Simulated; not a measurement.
## Run report: LaAl$_{2}$Ag$_{3}$, single-point calculation

LaAl$_{2}$Ag$_{3}$ (18 atoms in the cell), computed with DFT, PBEsol, plane waves, PAW, no spin polarisation.

The structure derives from an entry of the Crystallography Open Database.

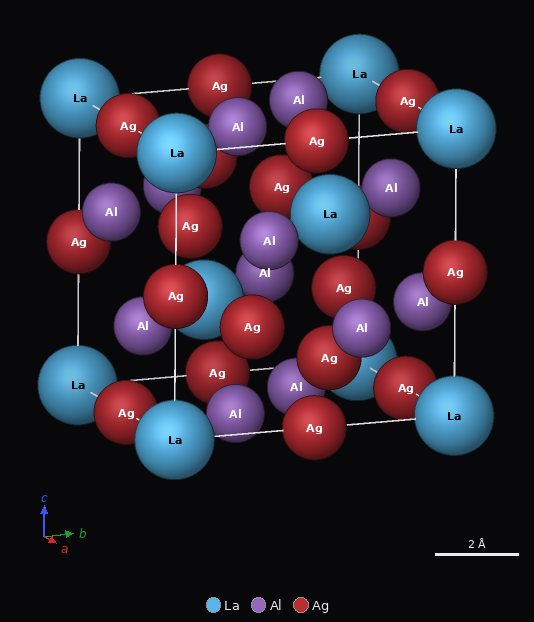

**Figure 1.** The structure as given in the input (spheres-only view of the cell of the calculation, seen slightly off an axis). An atom can appear more than once, as a periodic image.

Input file:
```yaml
crystal:
  lattice:
    - [2.859527326, 4.9528466143, -4.181580412]
    - [2.859527326, -4.9528466143, -4.181580412]
    - [-5.7190546521, 0.0, -4.181580412]
  atoms:
    - { symbol: La, position: [0.3333333333, 0.3333333333, 0.3333333333] }
    - { symbol: La, position: [0.0, 0.0, 0.0] }
    - { symbol: La, position: [0.6666666667, 0.6666666667, 0.6666666667] }
    - { symbol: Al, position: [0.0, 0.3333333333, 0.6666666667] }
    - { symbol: Al, position: [0.6666666667, 1.0, 0.3333333333] }
    - { symbol: Al, position: [0.3333333333, 0.6666666667, 0.0] }
    - { symbol: Al, position: [0.0, 0.6666666667, 0.3333333333] }
    - { symbol: Al, position: [0.6666666667, 0.3333333333, 1.0] }
    - { symbol: Al, position: [0.3333333333, 0.0, 0.6666666667] }
    - { symbol: Ag, position: [0.6666666667, 0.6666666667, 0.1666666667] }
    - { symbol: Ag, position: [0.3333333333, 0.3333333333, 0.8333333333] }
    - { symbol: Ag, position: [0.0, 0.0, 0.5] }
    - { symbol: Ag, position: [0.8333333333, 0.3333333333, 0.3333333333] }
    - { symbol: Ag, position: [0.5, 0.0, 0.0] }
    - { symbol: Ag, position: [0.1666666667, 0.6666666667, 0.6666666667] }
    - { symbol: Ag, position: [0.6666666667, 0.1666666667, 0.6666666667] }
    - { symbol: Ag, position: [0.3333333333, 0.8333333333, 0.3333333333] }
    - { symbol: Ag, position: [0.0, 0.5, 0.0] }
basis:
  ecutwfc: 420
  xc_grid: 2
kpoints:
  mp_grid: { grid: [3, 3, 3], shift: [0.5, 0.5, 0.5] }
hamiltonian:
  xc: pbesol
scf:
  occupations: { method: gaussian, width: 0.05 }
output:
  forces: true
  eigenvalues: true
  stress: true
```

Machine: 8 threads of Intel Xeon @ 2.50GHz (Skylake/Cascade Lake), 32 GiB of memory available, shared host.

Command:
```bash
dft run input.yaml --threads 8 --pin off --max-ram 14336MiB --backend cpu --events-out ev --progress --plain --runs-dir out
```

Output:
```
Engine: dft, x86_64-unknown-linux-gnu
Pseudopotentials: kind: paw
Pseudopotential: La, paw, valence charge 11, recommended cutoff 420 eV (normal), La.paw
Pseudopotential: Al, paw, valence charge 3, recommended cutoff 420 eV (normal), Al.paw
Pseudopotential: Ag, paw, valence charge 19, recommended cutoff 420 eV (normal), Ag.paw
Functional definition: PBEsol
  exchange = pbesol_x
  correlation = pbesol_c
Crystal: 18 atoms, lattice volume = 355.337 Å³
Basis set: ecut = 420 eV, 6931 PW (Γ), exchange–correlation on 96×96×96 points (8 copies of the dense FFT grid, shifted against one another)
Bands: 134, of which v1, the nominal top of the filled ones, is band 111 counted from 1 (110 counted from 0)
Symmetry: 36 space group operations
Space group: P6/mmm (ITA 191), of the structure as read, at distance tolerance 7.1e-5 Å
k-points: 6 of 27
Non-local potential: La, projectors of the file, l = 0: 3, l = 1: 2, l = 2: 2, l = 3: 3
Non-local potential: Al, projectors of the file, l = 0: 2, l = 1: 2, l = 2: 1
Non-local potential: Ag, projectors of the file, l = 0: 3, l = 1: 2, l = 2: 2, l = 3: 1
PAW form: soft (Blöchl's): semilocal exchange-correlation on the pseudo side does not see the compensation charge
PAW frozen core: La, regenerated for the run's functional, and the local potential with it (the file was generated under x = pbe(κ = 0.804, μ = 0.2195149727645171), c = pbe(β = 0.06672455060314922))
PAW frozen core: Al, regenerated for the run's functional, and the local potential with it (the file was generated under x = pbe(κ = 0.804, μ = 0.2195149727645171), c = pbe(β = 0.06672455060314922))
PAW frozen core: Ag, regenerated for the run's functional, and the local potential with it (the file was generated under x = pbe(κ = 0.804, μ = 0.2195149727645171), c = pbe(β = 0.06672455060314922))
PAW one-centre angular grid: La, 590 points (default); XC on 64 Gauss nodes
PAW one-centre angular grid: Al, 110 points (default); XC on 64 Gauss nodes
PAW one-centre angular grid: Ag, 590 points (default); XC on 64 Gauss nodes
Initial density: superposition of atomic densities (neutral atoms: chi_scale 0, normalization atom), corrected by the library's trained network
Initial wavefunctions: pseudopotential atomic-orbital guess
Functional: x = pbesol(κ = 0.804, μ = 0.12345679012345678), c = pbesol(β = 0.046)
SCF iter   1: F=—  HF=-89336.704076 eV  |F-HF|=—  |Δ(HF+E_count)|=         —  Δρ=6.21e-3  dr2=1.29e-1  ethr=1.77e-3  ⟨swp⟩=5.7  Hψ=2891  notcnv=0
preconditioner: auto → Kerker (q_TF=auto, 2.523 Å⁻¹)  [metal: Δε(μ)=0.037 eV  Ē_g=7.503 eV  σ=0.050 eV  W_gap=0.39  n_scr=86 (ndim 8)  ℏωp=23.6 eV  f_vac=0.000  D(μ)=14.67/eV (n_scr^D=122)]
SCF iter   2: F=—  HF=-89336.674273 eV  |F-HF|=—  |Δ(HF+E_count)|=   2.98e-2  Δρ=2.08e-3  dr2=2.50e-2  ethr=5.83e-5  ⟨swp⟩=2.0  Hψ=1631  notcnv=0  defer=2
SCF iter   3: F=—  HF=-89336.670312 eV  |F-HF|=—  |Δ(HF+E_count)|=   3.96e-3  Δρ=1.13e-3  dr2=9.36e-3  ethr=1.13e-5  ⟨swp⟩=2.0  Hψ=783  notcnv=0  defer=2
SCF iter   4: F=—  HF=-89336.668394 eV  |F-HF|=—  |Δ(HF+E_count)|=   1.92e-3  Δρ=2.22e-4  dr2=3.26e-4  ethr=4.22e-6  ⟨swp⟩=2.0  Hψ=1146  notcnv=0  defer=2
SCF iter   5: F=—  HF=-89336.668363 eV  |F-HF|=—  |Δ(HF+E_count)|=   3.06e-5  Δρ=8.54e-5  dr2=2.86e-5  ethr=1.47e-7  ⟨swp⟩=2.0  Hψ=1350  notcnv=0  defer=2
SCF iter   6: F=—  HF=-89336.668257 eV  |F-HF|=—  |Δ(HF+E_count)|=   1.07e-4  Δρ=1.97e-5  dr2=2.09e-6  ethr=1.29e-8  ⟨swp⟩=2.0  Hψ=1196  notcnv=0  defer=8
SCF iter   7: F=-89336.668257 eV  HF=-89336.668257 eV  |F-HF|=2.61e-8  |Δ(HF+E_count)|=   3.56e-7  Δρ=2.88e-6  dr2=5.25e-8  ethr=4.50e-11  ⟨swp⟩=8.8  Hψ=4287  notcnv=0
SCF 1 converged in 7 iterations: F = -89336.668257 eV  dr2 = 5.25e-8
  greatest PAW one-centre occupation: 1.001 electrons in one spin orbital (limit 2), on the Ag atom at site 17 (counted from 0), in its partial waves of l = 0
SCF converged after 7 iterations
Free energy (F): -89336.668257 eV
Harris-Foulkes:  -89336.668257 eV  (|F-HF|=2.61e-8)
Internal energy: -89336.648448 eV  (E = F + TS)
E sigma→0 (E₀):  -89336.658352 eV
Entropy (-TS):   -0.019809 eV (-1.100 meV/atom)
Fermi energy:    13.326318 eV
--- Per-component energies (eV) ---
  E_band       = -2842.769211
  E_kinetic    = 5454.270004
  E_local      = -29582.436856  (includes V_loc(G=0)·N_el)
  E_nonlocal   = 1074.930913
  E_hartree    = 13418.197362
  E_xc         = -2312.153021
  E_vxc        = -2736.141008  (∫ρ·V_xc dr)
  E_paw        = -53207.517433  (= ΣΔE_a)
  E_vpaw       = -3889.783963  (= ΣTr[D̂ρ^β])
  E_aug_tail   = 0.002603  (compensation charges beyond the density's cutoff)
  E_ewald      = -24185.470035
  E_core_change = 3.528014  (= ΣΔE_core)
  E_smearing   = -0.019809  (= −TS)
  E_closure    = -0.000000  (closes the sum)
  Σ components = -89336.668257   (vs F -89336.668257, Δ=0.00e0)
--- Forces (eV/Å), atoms counted from 1 ---
  atom   1  La     0.00000000     0.00000000     0.00000000
  atom   2  La     0.00000000     0.00000000     0.00000000
  atom   3  La    -0.00000000     0.00000000    -0.00000000
  atom   4  Al     0.00000000     0.00000000     0.00000000
  atom   5  Al     0.00000000     0.00000000     0.00000000
  atom   6  Al    -0.00000000     0.00000000     0.00000000
  atom   7  Al     0.00000000    -0.00000000    -0.00000000
  atom   8  Al     0.00000000     0.00000000    -0.00000000
  atom   9  Al    -0.00000000    -0.00000000    -0.00000000
  atom  10  Ag     0.00000000    -0.00000000     0.00000000
  atom  11  Ag     0.00000000     0.00000000     0.00000000
  atom  12  Ag     0.00000000     0.00000000     0.00000000
  atom  13  Ag    -0.00000000     0.00000000     0.00000000
  atom  14  Ag     0.00000000     0.00000000     0.00000000
  atom  15  Ag    -0.00000000    -0.00000000     0.00000000
  atom  16  Ag     0.00000000     0.00000000    -0.00000000
  atom  17  Ag     0.00000000     0.00000000    -0.00000000
  atom  18  Ag     0.00000000     0.00000000    -0.00000000
  max |Σ_I F_I| component: 1.23e-17 eV/Å
--- Stress (GPa, compression-positive) ---
       -0.639798      -0.000000       0.000000
       -0.000000      -0.639798      -0.000000
        0.000000      -0.000000       1.239258
  P = ⅓ Tr σ = -0.0134 GPa (-0.134 kbar)
--- Band table (eV; the first three rows and the last of 6) ---
  k-point 0: bands = ["-79.4147", "-79.4097", "-79.4097", "-79.4097", "-79.4097", "-79.4048", "-79.4048", "-79.4048", "-79.4047", "-42.9856", "-42.9610", "-42.9550", "-42.9550", "-42.9545", "-42.9545", "-42.9483", "-42.9479", "-42.9479", "-42.9479", "-42.9313", "-42.9313", "-42.9313", "-42.9313", "-42.8876", "-42.8876", "-42.8729", "-42.8729", "-42.8148", "-42.8148", "-42.8000", "-42.8000", "-42.7904", "-42.7904", "-42.7904", "-42.7904", "-42.7698", "-19.6429", "-19.6419", "-19.6294", "-3.4453", "-3.4290", "-3.4290", "-3.3936", "-3.3936", "-3.3927", "-3.3927", "-3.2370", "-3.2351", "4.5310", "5.9707", "5.9707", "6.3164", "6.3164", "6.3808", "6.5988", "7.1430", "7.1430", "7.1891", "7.1891", "7.2448", "7.2448", "7.5040", "7.5040", "7.5131", "7.5280", "7.5583", "7.5640", "7.6484", "7.6612", "7.6612", "7.6794", "7.6794", "7.9757", "7.9757", "7.9975", "8.1538", "8.1538", "8.1689", "8.1689", "8.2791", "8.3121", "8.3121", "8.3603", "8.3720", "8.3720", "8.4014", "8.6570", "8.6570", "8.7241", "8.7439", "8.8156", "8.8156", "8.8813", "8.8813", "8.9235", "9.2349", "9.2349", "9.6182", "9.6431", "9.6431", "9.8076", "10.1175", "11.1689", "11.3434", "11.7774", "11.7774", "12.1680", "12.6022", "12.6022", "13.1220", "13.1220", "13.4421", "13.5672", "13.5672", "14.2662", "14.6185", "14.6185", "14.6340", "14.6340", "14.7415", "14.7470", "14.7674", "14.8240", "14.8240", "14.8281", "14.8281", "14.8564", "14.9169", "14.9169", "14.9189", "14.9412", "14.9654", "14.9731", "15.0772"]
  k-point 1: bands = ["-79.4139", "-79.4119", "-79.4112", "-79.4083", "-79.4075", "-79.4055", "-79.4048", "-79.4048", "-79.4047", "-42.9769", "-42.9603", "-42.9573", "-42.9568", "-42.9556", "-42.9529", "-42.9514", "-42.9491", "-42.9485", "-42.9481", "-42.9481", "-42.9478", "-42.9135", "-42.9083", "-42.8925", "-42.8842", "-42.8768", "-42.8758", "-42.8129", "-42.8117", "-42.8041", "-42.7998", "-42.7983", "-42.7976", "-42.7822", "-42.7811", "-42.7732", "-19.6458", "-19.6368", "-19.6314", "-3.4436", "-3.4183", "-3.4147", "-3.4087", "-3.3987", "-3.3883", "-3.3860", "-3.3371", "-3.1704", "5.1840", "5.1970", "6.1124", "6.1602", "6.3161", "6.3923", "6.7200", "6.8615", "6.9964", "7.0381", "7.2314", "7.3618", "7.3876", "7.4701", "7.5245", "7.5375", "7.5843", "7.6081", "7.7124", "7.7124", "7.7664", "7.8454", "7.8828", "7.9326", "7.9606", "7.9905", "8.0008", "8.0051", "8.0359", "8.0700", "8.1257", "8.1406", "8.1667", "8.2513", "8.4518", "8.5267", "8.5329", "8.5354", "8.5536", "8.6006", "8.6082", "8.6261", "8.6521", "8.6574", "8.8400", "8.8768", "8.8836", "9.0758", "9.0838", "9.4565", "9.7200", "9.8852", "10.1726", "10.5937", "10.6730", "11.5021", "11.5796", "12.2365", "12.6122", "12.7711", "12.8161", "12.8372", "13.0689", "13.1357", "13.3661", "13.5823", "14.3074", "14.3165", "14.4125", "14.5907", "14.6114", "14.6375", "14.7255", "14.7327", "14.7531", "14.8315", "14.8524", "14.8533", "14.8721", "14.8749", "14.9128", "14.9554", "14.9583", "14.9918", "14.9960", "15.0618"]
  k-point 2: bands = ["-79.4139", "-79.4119", "-79.4112", "-79.4083", "-79.4075", "-79.4055", "-79.4048", "-79.4048", "-79.4047", "-42.9770", "-42.9599", "-42.9579", "-42.9566", "-42.9555", "-42.9528", "-42.9519", "-42.9488", "-42.9484", "-42.9482", "-42.9480", "-42.9478", "-42.9135", "-42.9083", "-42.8925", "-42.8842", "-42.8768", "-42.8758", "-42.8129", "-42.8117", "-42.8041", "-42.7998", "-42.7984", "-42.7976", "-42.7822", "-42.7811", "-42.7732", "-19.6464", "-19.6364", "-19.6315", "-3.4248", "-3.4170", "-3.4166", "-3.4030", "-3.4018", "-3.3967", "-3.3876", "-3.3319", "-3.1687", "4.5555", "5.9765", "6.1109", "6.1213", "6.1600", "6.6519", "6.7239", "6.8292", "7.0045", "7.0135", "7.2686", "7.3288", "7.3510", "7.3899", "7.4853", "7.5326", "7.5689", "7.6756", "7.7111", "7.7126", "7.7175", "7.7379", "7.7606", "7.8780", "7.8854", "7.9893", "8.0227", "8.0309", "8.0455", "8.1310", "8.1442", "8.1908", "8.2553", "8.4122", "8.4189", "8.4524", "8.4734", "8.5173", "8.5300", "8.5306", "8.6012", "8.6288", "8.6832", "8.6942", "8.7639", "8.8754", "8.8859", "8.8991", "9.0881", "9.4811", "9.5183", "9.6870", "10.9279", "10.9505", "11.2520", "11.3022", "11.7234", "11.8685", "12.5549", "12.5589", "12.5903", "12.7058", "12.7988", "13.4919", "13.5018", "13.6547", "13.7007", "13.9576", "14.1674", "14.5723", "14.6597", "14.7105", "14.7647", "14.7826", "14.8191", "14.8531", "14.8586", "14.8970", "14.9028", "14.9204", "14.9297", "14.9500", "14.9620", "14.9717", "15.0296", "15.0662"]
  k-point 5: bands = ["-79.4147", "-79.4097", "-79.4097", "-79.4097", "-79.4097", "-79.4048", "-79.4048", "-79.4047", "-79.4047", "-42.9855", "-42.9616", "-42.9545", "-42.9545", "-42.9545", "-42.9545", "-42.9483", "-42.9483", "-42.9479", "-42.9479", "-42.9313", "-42.9313", "-42.9313", "-42.9313", "-42.8876", "-42.8876", "-42.8729", "-42.8729", "-42.8148", "-42.8148", "-42.8000", "-42.8000", "-42.7904", "-42.7904", "-42.7904", "-42.7904", "-42.7698", "-19.6419", "-19.6419", "-19.6298", "-3.4628", "-3.4290", "-3.4290", "-3.4290", "-3.4290", "-3.3757", "-3.3757", "-3.2351", "-3.2351", "5.8725", "5.8983", "5.9706", "5.9706", "5.9706", "5.9706", "6.4498", "7.2392", "7.2392", "7.2454", "7.2454", "7.2454", "7.2454", "7.5035", "7.5035", "7.5035", "7.5035", "7.5279", "7.5279", "7.5592", "7.5592", "7.6157", "7.6157", "7.7904", "7.9965", "7.9965", "8.1690", "8.1690", "8.1690", "8.1690", "8.3123", "8.3123", "8.3123", "8.3123", "8.3604", "8.3604", "8.4950", "8.4950", "8.5537", "8.6384", "8.6384", "8.6696", "8.7435", "8.7435", "8.8153", "8.8153", "8.8153", "8.8153", "8.9547", "8.9547", "9.8084", "10.1181", "10.1181", "10.7887", "10.7887", "11.5859", "12.4733", "12.4733", "12.6024", "12.6024", "12.6024", "12.6024", "13.4421", "13.4421", "13.5671", "13.5671", "13.5671", "13.5671", "13.6872", "14.5432", "14.5432", "14.7418", "14.7418", "14.7470", "14.7470", "14.8775", "14.9170", "14.9170", "14.9170", "14.9170", "14.9556", "14.9556", "14.9651", "14.9651", "14.9900", "15.0771"]
```

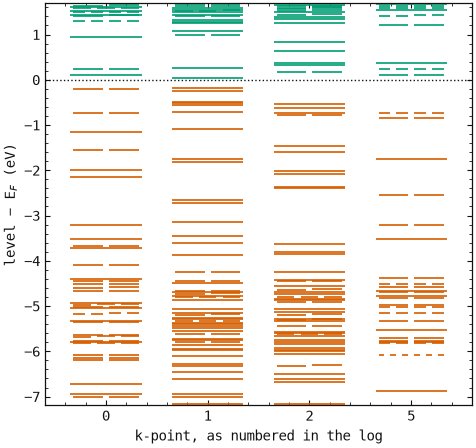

**Figure 2.** Kohn–Sham levels near the Fermi level (dotted) at the few k-points that the log prints; levels within 0.02 eV of each other stand side by side. The system is metallic on the full mesh.

Results in brief:

- outcome: converged
- space group (tolerance 0.01 Å): P6/mmm (191)
- electrons treated: 222
- free energy: −89336.6683 eV
- Fermi energy: 13.326 eV
- gap on the k-point mesh: none (metallic)
- pressure: −0.01 GPa
- largest force (length of the vector): under 0.001 eV/Å
- wall time: 4.4 s (CPU time 30 s)
- peak memory: 1.5 GiB

Notes:

Settings chosen away from the usual ones: kpoints.mp_grid.shift set to [0.5, 0.5, 0.5] (from [0.0, 0.0, 0.0]).
